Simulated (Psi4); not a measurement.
**C4H8 (cis-2-butene): BLYP/6-31G(d) (spherical functions)**

Aim: the energy change on altering one bond length of C4H8 (cis-2-butene) at BLYP/6-31G* (spherical functions), from 2 runs. 

The results are computed with Psi4 1.11.

2 further runs of the same task are left out: 2 set aside as unsound or not needed. Runs told in other sessions of the task aren't counted.

**What was measured.**

From NIST CCCBDB, for the gas: dipole moment 0.26 D.

The results are compared with them further down.

### Step 1. The structure to begin with

The species is C4H8 (12 atoms), meant as a singlet with charge 0. SMILES: `C/C=C\C`. The coordinates come from a PBE0-D4/def2-TZVP relaxation.

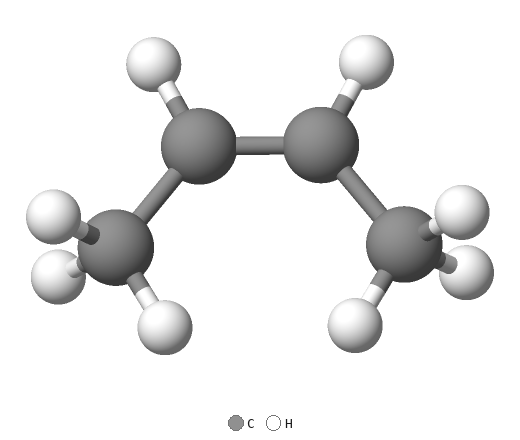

Viewed from a chosen angle; carbon grey, hydrogen white.

### Step 2. Energy and forces at BLYP/6-31G(d) (spherical functions)

run.py reads:

```python
import psi4

psi4.set_memory('2200 MB')
psi4.set_num_threads(1)
psi4.set_output_file('c4h8.out', False)

mol = psi4.geometry("""
C     -1.021990     1.259800    -0.102080
C     -0.674530     0.097590     0.764880
C      0.275700    -0.810920     0.562050
C      1.227960    -0.891580    -0.582400
H     -2.064420     1.199680    -0.431230
H     -0.924520     2.199130     0.451770
H     -0.394570     1.329310    -0.990670
H     -1.277230    -0.006670     1.664540
H      0.382190    -1.593540     1.310170
H      1.119850    -1.844880    -1.109860
H      1.088360    -0.090460    -1.308280
H      2.263210    -0.847470    -0.228900
symmetry c1
""")

psi4.set_options({
    'reference': 'rks',
    'puream': True,
    'e_convergence': 1e-09,
    'd_convergence': 1e-08,
    'scf_type': 'pk',
    'dft_radial_points': 99,
    'dft_spherical_points': 590,
})

e_tot, wfn = psi4.gradient('blyp/6-31G*', return_wfn=True)
psi4.oeprop(wfn, 'DIPOLE', 'MULLIKEN_CHARGES', 'LOWDIN_CHARGES')
print('gradient / Eh bohr^-1')
print(e_tot.np.round(6))
print(f'energy = {wfn.energy():.10f} Eh')
```

On the command line:

```sh
$ python run.py
```

c4h8.out:

```text
[...]
  Running in c1 symmetry.
[...]
  Nuclear repulsion =  117.996749127981772
[...]
  Multiplicity = 1
[...]
  Nalpha       = 16
  Nbeta        = 16
[...]
    Number of basis functions: 72
[...]
   @RKS iter   1:  -156.57889694258654   -8.89867e-02   1.34565e-02 DIIS/ADIIS
[...]
   @RKS iter  11:  -157.11342981369373   -4.32010e-12   4.20227e-09 DIIS
[...]
    Orbital Energies [Eh]
    ---------------------
    Doubly Occupied:
       1A     -9.902239     2A     -9.901933     3A     -9.901899
       4A     -9.901686     5A     -0.705669     6A     -0.639554
       7A     -0.574994     8A     -0.456100     9A     -0.414632
      10A     -0.358783    11A     -0.354100    12A     -0.344693
      13A     -0.327538    14A     -0.304939    15A     -0.277592
      16A     -0.193218
[...]
  @RKS Final Energy:  -157.11342981369373
   => Energetics <=
    Nuclear Repulsion Energy =            117.9967491279817722
    One-Electron Energy =                -443.3931440767923391
    Two-Electron Energy =                 192.9039377226535521
    DFT Exchange-Correlation Energy =     -24.6209725875367305
    Empirical Dispersion Energy =           0.0000000000000000
    VV10 Nonlocal Energy =                  0.0000000000000000
    Total Energy =                       -157.1134298136937275
[...]
  -Total Gradient:
     Atom            X                  Y                   Z
    ------   -----------------  -----------------  -----------------
       1        0.001462626054    -0.002932793081     0.001386826648
       2        0.008670661956    -0.005554583904    -0.004944049457
       3       -0.006658785800     0.009140960050    -0.001662533492
       4       -0.002587526045     0.000938220531     0.002278867089
       5        0.007153592407    -0.000498069778     0.002671320390
       6       -0.000265909836    -0.007000174437    -0.003073346123
       7       -0.003539948874    -0.001128438935     0.005860177919
       8        0.004439313203    -0.000026262888    -0.005727602884
       9       -0.001373783179     0.005510198615    -0.004497164718
      10       -0.000061264447     0.006372381578     0.004193449999
      11        0.000243646365    -0.004725037526     0.005033251852
      12       -0.007482117484    -0.000095479166    -0.001520946026
[...]
 Multipole Moments:
 ------------------------------------------------------------------------------------
     Multipole            Electronic (a.u.)      Nuclear  (a.u.)        Total (a.u.)
 ------------------------------------------------------------------------------------
 L = 1.  Multiply by 2.5417464519 to convert [e a0] to [Debye]
 Dipole X            :         -0.4452503            0.4644041            0.0191539
 Dipole Y            :         -0.7965509            0.8309975            0.0344467
 Dipole Z            :          1.4824245           -1.5469917           -0.0645672
 Magnitude           :                                                    0.0756463
[...]
  Mulliken Charges: (a.u.)
   Center  Symbol    Alpha    Beta     Spin     Total
       1     C     3.22458  3.22458  0.00000 -0.44915
       2     C     3.02814  3.02814  0.00000 -0.05629
       3     C     3.02814  3.02814  0.00000 -0.05629
       4     C     3.22457  3.22457  0.00000 -0.44914
       5     H     0.43040  0.43040  0.00000  0.13921
       6     H     0.43042  0.43042  0.00000  0.13915
       7     H     0.43157  0.43157  0.00000  0.13686
       8     H     0.45489  0.45489  0.00000  0.09022
       9     H     0.45489  0.45489  0.00000  0.09022
      10     H     0.43041  0.43041  0.00000  0.13919
      11     H     0.43157  0.43157  0.00000  0.13685
[...]
```

Standard output:

```text
gradient / Eh bohr^-1
[[ 1.463e-03 -2.933e-03  1.387e-03]
 [ 8.671e-03 -5.555e-03 -4.944e-03]
 [-6.659e-03  9.141e-03 -1.663e-03]
 [-2.588e-03  9.380e-04  2.279e-03]
 [ 7.154e-03 -4.980e-04  2.671e-03]
 [-2.660e-04 -7.000e-03 -3.073e-03]
 [-3.540e-03 -1.128e-03  5.860e-03]
 [ 4.439e-03 -2.600e-05 -5.728e-03]
 [-1.374e-03  5.510e-03 -4.497e-03]
 [-6.100e-05  6.372e-03  4.193e-03]
 [ 2.440e-04 -4.725e-03  5.033e-03]
 [-7.482e-03 -9.500e-05 -1.521e-03]]
energy = -157.1134298137 Eh
```

Wall time 26 s (1 thread of Intel Xeon Platinum 8259CL at 2.50GHz (Skylake/Cascade Lake), shared host); peak memory 1.5 GiB.

### Step 3. The distorted shape: a single-point energy at BLYP/6-31G(d) (spherical functions)

calc.dat reads:

```
memory 2200 mb

molecule molecule1 {
  C     -1.005771     1.402821    -0.022947
  C     -0.658311     0.240611     0.844013
  C      0.291919    -0.667899     0.641183
  C      1.244179    -0.748559    -0.503267
  H     -2.048201     1.342701    -0.352097
  H     -0.908301     2.342151     0.530903
  H     -0.378351     1.472331    -0.911537
  H     -1.261011     0.136351     1.743673
  H      0.398409    -1.450519     1.389303
  H      1.119850    -1.844880    -1.109860
  H      1.104579     0.052561    -1.229147
  H      2.279429    -0.704449    -0.149767
  symmetry c1
  no_reorient
  no_com
}

set basis 6-31G*
set reference rks
set puream true
set e_convergence 1e-09
set d_convergence 1e-08
set scf_type pk
set dft_radial_points 99
set dft_spherical_points 590

energy("blyp")
```

On the command line:

```sh
$ psi4 -n 1 calc.dat calc.out
```

calc.out:

```text
[...]
  Running in c1 symmetry.
[...]
  Nuclear repulsion =  117.409394521326149
[...]
  Multiplicity = 1
[...]
  Nalpha       = 16
  Nbeta        = 16
[...]
    Number of basis functions: 72
[...]
   @RKS iter   1:  -156.56724920162640   -1.22421e-01   1.34211e-02 DIIS/ADIIS
[...]
   @RKS iter  12:  -157.10388470474612   -2.01794e-12   5.11751e-09 DIIS
[...]
    Orbital Energies [Eh]
    ---------------------
    Doubly Occupied:
       1A     -9.917336     2A     -9.904088     3A     -9.903512
       4A     -9.903136     5A     -0.706078     6A     -0.636645
       7A     -0.572310     8A     -0.455938     9A     -0.414556
      10A     -0.356654    11A     -0.355439    12A     -0.338899
      13A     -0.323545    14A     -0.302932    15A     -0.279083
      16A     -0.194049
[...]
  @RKS Final Energy:  -157.10388470474612
   => Energetics <=
    Nuclear Repulsion Energy =            117.4093945213261492
    One-Electron Energy =                -442.2247514364656809
    Two-Electron Energy =                 192.2821112552471163
    DFT Exchange-Correlation Energy =     -24.5706390448537064
    Empirical Dispersion Energy =           0.0000000000000000
    VV10 Nonlocal Energy =                  0.0000000000000000
    Total Energy =                       -157.1038847047461218
[...]
 Multipole Moments:
 ------------------------------------------------------------------------------------
     Multipole            Electronic (a.u.)      Nuclear  (a.u.)        Total (a.u.)
 ------------------------------------------------------------------------------------
 L = 1.  Multiply by 2.5417464519 to convert [e a0] to [Debye]
 Dipole X            :          0.8783473           -0.8721105            0.0062368
 Dipole Y            :         -5.0220376            5.1175503            0.0955127
 Dipole Z            :        -10.7299962           10.7059845           -0.0240117
 Magnitude           :                                                    0.0986820
[...]
```

Run time: 20 s. Hardware: 1 thread of Intel Xeon Platinum 8259CL at 2.50GHz (Skylake/Cascade Lake), shared host; peak memory 1.5 GiB.

### Step 4. Results

Level: BLYP/6-31G* (spherical functions).

| quantity | value |
| --- | --- |
| first shape: total energy | -157.11343 Eh |
| first shape: dipole moment | 0.19 D |
| first shape: HOMO energy | -5.26 eV |
| first shape: LUMO energy | 0.40 eV |
| first shape: HOMO–LUMO gap | 5.66 eV |
| first shape: largest force on an atom | 0.588 eV/Å |
| distorted shape: total energy | -157.10388 Eh |
| distorted shape: dipole moment | 0.25 D |
| distorted shape: HOMO energy | -5.28 eV |
| distorted shape: LUMO energy | 0.27 eV |
| distorted shape: HOMO–LUMO gap | 5.55 eV |
| energy change with the C4–H10 bond stretched from 1.095 to 1.259 Å | 0.260 eV |

With the C4–H10 bond stretched from 1.095 to 1.259 Å the energy rises by 0.26 eV (25.1 kJ/mol). The first shape isn't relaxed at this level, so the change isn't measured from a minimum. The largest force (first shape) is 0.59 eV/Å: the shape isn't a stationary point for this species at this level. Experiment gives 0.26 D for the dipole moment (NIST CCCBDB), so the computed value is 0.07 D (26 %) too low.
